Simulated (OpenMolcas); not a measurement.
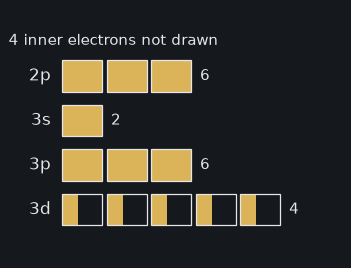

The outer shells of the leading configuration of the lowest level: a box for each of the 2l + 1 orbitals, shaded by the share of the shell that is filled, with the electron count at the right.

**Multiconfigurational calculation: Mn³⁺ (part 1 of 2)**

System: Mn³⁺, among 6 point charges of −2 e at 1.8 Å, octahedron (Oh), whose field is part of the energies.
Method: state-averaged CASSCF, active space 4 electrons in the shell 3d, basis ANO-RCC-VDZP, DKH2 scalar Hamiltonian, spin-orbit coupling by RASSI with atomic mean-field integrals (OpenMolcas).

### The input
```
&GATEWAY
Coord
1

Mn 0.0 0.0 0.0
Basis=ANO-RCC-VDZP
Group=XYZ
NoMove
AngMom=0.0 0.0 0.0
AMFI
XField
3 Angstrom 0
1.800000 0.000000 0.000000 -2.000000
0.000000 1.800000 0.000000 -2.000000
0.000000 0.000000 1.800000 -2.000000
&SEWARD
&RASSCF
FileOrb=start.orb
Symmetry=1
Spin=5
nActEl=4 0 0
Inactive=3 6
Ras2=5 0
CIRoot=5 5 1
SDav=5
CIMx=300
Iter=120 100
PrWF=0.3
OrbListing=Nothing
MaxOrb=0
>>> COPY $Project.JobIph JOB001
&RASSCF
FileOrb=start.orb
Symmetry=1
Spin=3
nActEl=4 0 0
Inactive=3 6
Ras2=5 0
CIRoot=45 45 1
SDav=45
CIMx=300
Iter=120 100
PrWF=0.3
OrbListing=Nothing
MaxOrb=0
>>> COPY $Project.JobIph JOB002
&RASSCF
FileOrb=start.orb
Symmetry=1
Spin=1
nActEl=4 0 0
Inactive=3 6
Ras2=5 0
CIRoot=50 50 1
SDav=50
CIMx=300
Iter=120 100
PrWF=0.3
OrbListing=Nothing
MaxOrb=0
>>> COPY $Project.JobIph JOB003
&RASSI
NrOfJobIphs=3 5 45 50
1 2 3 4 5
1 2 3 4 5 6 7 8 9 10 11 12 13 14 15 16 17 18 19 20 21 22 23 24 25 26 27
28 29 30 31 32 33 34 35 36 37 38 39 40 41 42 43 44 45
1 2 3 4 5 6 7 8 9 10 11 12 13 14 15 16 17 18 19 20 21 22 23 24 25 26 27
28 29 30 31 32 33 34 35 36 37 38 39 40 41 42 43 44 45 46 47 48 49 50
IphNames
JOB001
JOB002
JOB003
EJob
SpinOrbit
DIPRint=1.0
SOCoupling=1000.0
Subsets=2
Property=9
'ANGMOM' 1 'ANGMOM' 2 'ANGMOM' 3 'MLTPL  1' 1 'MLTPL  1' 2 'MLTPL  1' 3
'AMFI' 1 'AMFI' 2 'AMFI' 3
SOProperty=3
'ANGMOM' 1 'ANGMOM' 2 'ANGMOM' 3
```

The file start.orb holds starting orbitals from an earlier step. A driver script formed the levels outside the program, from RASSI's spin-orbit matrix and the active-space energies, averaged over the components of each term or state.

Hardware: 1 CPU thread, shared host.

Launched with:
```bash
OMP_NUM_THREADS=1 MOLCAS_MEM=1689 MOLCAS_PROJECT=a pymolcas a.inp > a.log  # once for each step of the input, in one work folder
```

### The program's output (extracts)
```
--- SEWARD ---
Basis set label: MN.ANO-RCC...5S4P2D1F.

      Electronic valence basis set:
      ------------------
      Associated Effective Charge  25.000000 au
      Associated Actual Charge     25.000000 au
      Nuclear Model: Point charge

      Shell  nPrim  nBasis  Cartesian Spherical Contaminant
         s      21       5        X
         p      15       4        X
         d      10       2                 X
         f       6       1                 X
                  Relativistic Douglas-Kroll-Hess integrals:
                    - DKH order of Hamiltonian: 2
                    - DKH order of Properties : 0
                  Atomic mean-field integrals
--- RASSCF ---
Wave function specifications:
      -----------------------------

      Number of closed shell electrons          18
      Number of electrons in active shells       4
      Max number of holes in RAS1 space          0
      Max nr of electrons in RAS3 space          0
      Number of inactive orbitals                9
      Number of active orbitals                  5
      Number of secondary orbitals              20
      Spin quantum number                      2.0
      State symmetry                             1
Orbital specifications:
      -----------------------

      Symmetry species                           1   2
                                                ag  au
      Frozen orbitals                            0   0
      Inactive orbitals                          3   6
      Active orbitals                            5   0
      RAS1 orbitals                              0   0
      RAS2 orbitals                              5   0
      RAS3 orbitals                              0   0
      Secondary orbitals                         7  13
      Deleted orbitals                           0   0
      Number of basis functions                 15  19
      Number of CSFs                             5
      Number of root(s) required                 5
      Iter CI   SX   CI       RASSCF       Energy    max ROT     max BLB   max BLB  Level Ln srch  Step   QN
          iter iter root      energy       change     param      element    value   shift minimum  type update
 Nr of preliminary CI iterations:   1
      Total energies have been shifted. Add                -1000.00 au
        1   1    6    0  -165.82220089    0.00E+00  -1.63E-01*   5  11 2 -3.34E-01*  0.34   0.00    SX    NO
        2   1    5    0  -165.98071094   -1.59E-01* -2.76E-02    4  10 2  1.79E-01*  0.58   0.00    SX    NO
        3   1    5    0  -165.99182579   -1.11E-02*  1.19E-02    6  12 2 -1.98E-02*  0.51   0.00    SX    NO
        4   1    5    0  -165.99251530   -6.90E-04*  1.98E-03    5  11 2  1.18E-02*  0.53   0.00    SX    NO
        5   1    4    0  -165.99256667   -5.14E-05* -7.17E-04    6  12 2 -1.56E-03*  0.53   0.83    QN   YES
        6   1    4    0  -165.99257054   -3.86E-06*  1.71E-04    8  15 1  2.16E-04*  0.53   1.11    QN   YES
        7   1    3    0  -165.99257064   -1.02E-07* -1.83E-05    4  10 2  4.18E-05   0.53   1.11    QN   YES
        8   1    3    0  -165.99257064   -1.76E-09  -6.81E-07    4   7 2 -3.66E-06   0.53   1.04    QN   YES
      Convergence after  8 iterations
        9   1    3    0  -165.99257064   -1.00E-11  -6.81E-07    5   8 2 -5.23E-07   0.53   1.04    QN   YES
      Natural orbitals and occupation numbers for root  1
      sym 1:   1.000000   1.000000   0.000000   1.000000   1.000000
      Natural orbitals and occupation numbers for root  2
      sym 1:   1.000000   1.000000   0.000000   1.000000   1.000000
      Natural orbitals and occupation numbers for root  3
      sym 1:   1.000000   1.000000   1.000000   0.000000   1.000000
::    RASSCF root number  1 Total energy:  -1166.00866154
::    RASSCF root number  2 Total energy:  -1166.00866154
::    RASSCF root number  3 Total energy:  -1165.98184338
::    RASSCF root number  4 Total energy:  -1165.98184338
::    RASSCF root number  5 Total energy:  -1165.98184338
--- RASSCF ---
Wave function specifications:
      -----------------------------

      Number of closed shell electrons          18
      Number of electrons in active shells       4
      Max number of holes in RAS1 space          0
      Max nr of electrons in RAS3 space          0
      Number of inactive orbitals                9
      Number of active orbitals                  5
      Number of secondary orbitals              20
      Spin quantum number                      1.0
      State symmetry                             1
Orbital specifications:
      -----------------------

      Symmetry species                           1   2
                                                ag  au
      Frozen orbitals                            0   0
      Inactive orbitals                          3   6
      Active orbitals                            5   0
      RAS1 orbitals                              0   0
      RAS2 orbitals                              5   0
      RAS3 orbitals                              0   0
      Secondary orbitals                         7  13
      Deleted orbitals                           0   0
      Number of basis functions                 15  19
      Number of CSFs                            45
      Number of root(s) required                45
      Iter CI   SX   CI       RASSCF       Energy    max ROT     max BLB   max BLB  Level Ln srch  Step   QN
          iter iter root      energy       change     param      element    value   shift minimum  type update
 Nr of preliminary CI iterations:   1
      Total energies have been shifted. Add                -1000.00 au
        1   1    4    0  -165.82924233    0.00E+00   1.42E-02    4  11 1 -1.78E-02*  0.52   0.00    SX    NO
        2   1    5    0  -165.83045727   -1.21E-03*  1.45E-03    5  10 2 -1.61E-02*  0.50   0.00    SX    NO
        3   1    4    0  -165.83055208   -9.48E-05* -1.18E-03    4  11 1 -1.48E-03*  0.50   0.00    SX    NO
        4   1    4    0  -165.83055989   -7.81E-06* -1.12E-04    5  10 2 -1.25E-03*  0.50   0.00    SX    NO
        5   1    4    0  -165.83056054   -6.55E-07* -1.07E-04    4  11 1 -1.29E-04*  0.50   1.02    QN   YES
        6   1    3    0  -165.83056060   -6.07E-08* -1.05E-05    4  11 1 -1.18E-05   0.50   1.09    QN   YES
        7   1    3    0  -165.83056060   -4.52E-10  -7.59E-07    5  10 2  1.13E-06   0.50   1.03    QN   YES
      Convergence after  7 iterations
        8   1    3    0  -165.83056060   -6.37E-12  -7.59E-07    6  15 1 -3.22E-07   0.50   1.03    QN   YES
      Natural orbitals and occupation numbers for root  1
      sym 1:   1.808812   0.983225   0.143846   0.051967   1.012150
      Natural orbitals and occupation numbers for root  2
      sym 1:   0.984384   1.810766   0.140882   0.053339   1.010630
      Natural orbitals and occupation numbers for root  3
      sym 1:   1.001762   0.997235   0.048712   0.157618   1.794673
::    RASSCF root number  1 Total energy:  -1165.91897083
::    RASSCF root number  2 Total energy:  -1165.91897083
::    RASSCF root number  3 Total energy:  -1165.91897083
::    RASSCF root number  4 Total energy:  -1165.90019221
::    RASSCF root number  5 Total energy:  -1165.90019221
::    RASSCF root number  6 Total energy:  -1165.89589061
::    RASSCF root number  7 Total energy:  -1165.89589061
::    RASSCF root number  8 Total energy:  -1165.89589061
::    RASSCF root number  9 Total energy:  -1165.89333008
::    RASSCF root number 10 Total energy:  -1165.89333008
::    RASSCF root number 11 Total energy:  -1165.89333008
::    RASSCF root number 12 Total energy:  -1165.88440336
::    RASSCF root number 13 Total energy:  -1165.87752452
::    RASSCF root number 14 Total energy:  -1165.87206983
::    RASSCF root number 15 Total energy:  -1165.87206983
::    RASSCF root number 16 Total energy:  -1165.87206983
::    RASSCF root number 17 Total energy:  -1165.86635737
::    RASSCF root number 18 Total energy:  -1165.86635737
::    RASSCF root number 19 Total energy:  -1165.86635737
::    RASSCF root number 20 Total energy:  -1165.86380069
::    RASSCF root number 21 Total energy:  -1165.86380069
::    RASSCF root number 22 Total energy:  -1165.85685089
::    RASSCF root number 23 Total energy:  -1165.85685089
::    RASSCF root number 24 Total energy:  -1165.85685089
::    RASSCF root number 25 Total energy:  -1165.83978960
::    RASSCF root number 26 Total energy:  -1165.83978960
::    RASSCF root number 27 Total energy:  -1165.83978960
::    RASSCF root number 28 Total energy:  -1165.83876706
::    RASSCF root number 29 Total energy:  -1165.83876706
::    RASSCF root number 30 Total energy:  -1165.83876706
--- RASSCF ---
Wave function specifications:
      -----------------------------

      Number of closed shell electrons          18
      Number of electrons in active shells       4
      Max number of holes in RAS1 space          0
      Max nr of electrons in RAS3 space          0
      Number of inactive orbitals                9
      Number of active orbitals                  5
      Number of secondary orbitals              20
      Spin quantum number                      0.0
      State symmetry                             1
Orbital specifications:
      -----------------------

      Symmetry species                           1   2
                                                ag  au
      Frozen orbitals                            0   0
      Inactive orbitals                          3   6
      Active orbitals                            5   0
      RAS1 orbitals                              0   0
      RAS2 orbitals                              5   0
      RAS3 orbitals                              0   0
      Secondary orbitals                         7  13
      Deleted orbitals                           0   0
      Number of basis functions                 15  19
      Number of CSFs                            50
      Number of root(s) required                50
      Iter CI   SX   CI       RASSCF       Energy    max ROT     max BLB   max BLB  Level Ln srch  Step   QN
          iter iter root      energy       change     param      element    value   shift minimum  type update
 Nr of preliminary CI iterations:   1
      Total energies have been shifted. Add                -1000.00 au
        1   1    3    0  -165.75021592    0.00E+00  -6.79E-03    4  11 1 -8.46E-03*  0.50   0.00    SX    NO
        2   1    5    0  -165.75052013   -3.04E-04* -7.38E-04    4  11 2 -8.18E-03*  0.49   0.00    SX    NO
        3   1    4    0  -165.75054436   -2.42E-05*  5.74E-04    4  11 1 -7.15E-04*  0.49   0.00    SX    NO
        4   1    4    0  -165.75054637   -2.01E-06* -5.86E-05    4  11 2 -6.54E-04*  0.49   0.00    SX    NO
        5   1    4    0  -165.75054654   -1.70E-07* -4.77E-05    4  11 1 -6.25E-05   0.49   0.97    QN   YES
        6   1    3    0  -165.75054656   -1.56E-08*  6.71E-06    4  11 1 -7.47E-06   0.49   1.13    QN   YES
        7   1    2    0  -165.75054656   -2.20E-10  -2.49E-07    4   8 2  4.78E-07   0.49   1.01    QN   YES
      Convergence after  7 iterations
        8   1    2    0  -165.75054656   -4.55E-13  -2.49E-07    4  11 2  1.28E-07   0.49   1.01    QN   YES
      Natural orbitals and occupation numbers for root  1
      sym 1:   1.769578   1.099758   0.129874   0.108053   0.892738
      Natural orbitals and occupation numbers for root  2
      sym 1:   0.974257   1.013219   0.135451   0.126754   1.750319
      Natural orbitals and occupation numbers for root  3
      sym 1:   1.768811   0.927463   0.132949   0.109697   1.061080
::    RASSCF root number  1 Total energy:  -1165.86623151
::    RASSCF root number  2 Total energy:  -1165.86623151
::    RASSCF root number  3 Total energy:  -1165.86623151
::    RASSCF root number  4 Total energy:  -1165.86359403
::    RASSCF root number  5 Total energy:  -1165.86359403
::    RASSCF root number  6 Total energy:  -1165.84738945
::    RASSCF root number  7 Total energy:  -1165.84699003
::    RASSCF root number  8 Total energy:  -1165.84557401
::    RASSCF root number  9 Total energy:  -1165.84557401
::    RASSCF root number 10 Total energy:  -1165.84557401
::    RASSCF root number 11 Total energy:  -1165.83999772
::    RASSCF root number 12 Total energy:  -1165.83999772
::    RASSCF root number 13 Total energy:  -1165.83999772
::    RASSCF root number 14 Total energy:  -1165.82060828
::    RASSCF root number 15 Total energy:  -1165.82060828
::    RASSCF root number 16 Total energy:  -1165.82060828
::    RASSCF root number 17 Total energy:  -1165.81969998
::    RASSCF root number 18 Total energy:  -1165.81969998
::    RASSCF root number 19 Total energy:  -1165.80446874
::    RASSCF root number 20 Total energy:  -1165.80130473
::    RASSCF root number 21 Total energy:  -1165.80130473
::    RASSCF root number 22 Total energy:  -1165.79343052
::    RASSCF root number 23 Total energy:  -1165.79343052
::    RASSCF root number 24 Total energy:  -1165.79343052
::    RASSCF root number 25 Total energy:  -1165.77269305
::    RASSCF root number 26 Total energy:  -1165.77269305
::    RASSCF root number 27 Total energy:  -1165.77269305
::    RASSCF root number 28 Total energy:  -1165.76426504
::    RASSCF root number 29 Total energy:  -1165.75350567
::    RASSCF root number 30 Total energy:  -1165.75350567
```

(Continued in part 2.) Outcome of the run: converged.

Time and hardware: the OpenMolcas run behind this needed 19 s of wall time on one thread (processor not recorded).
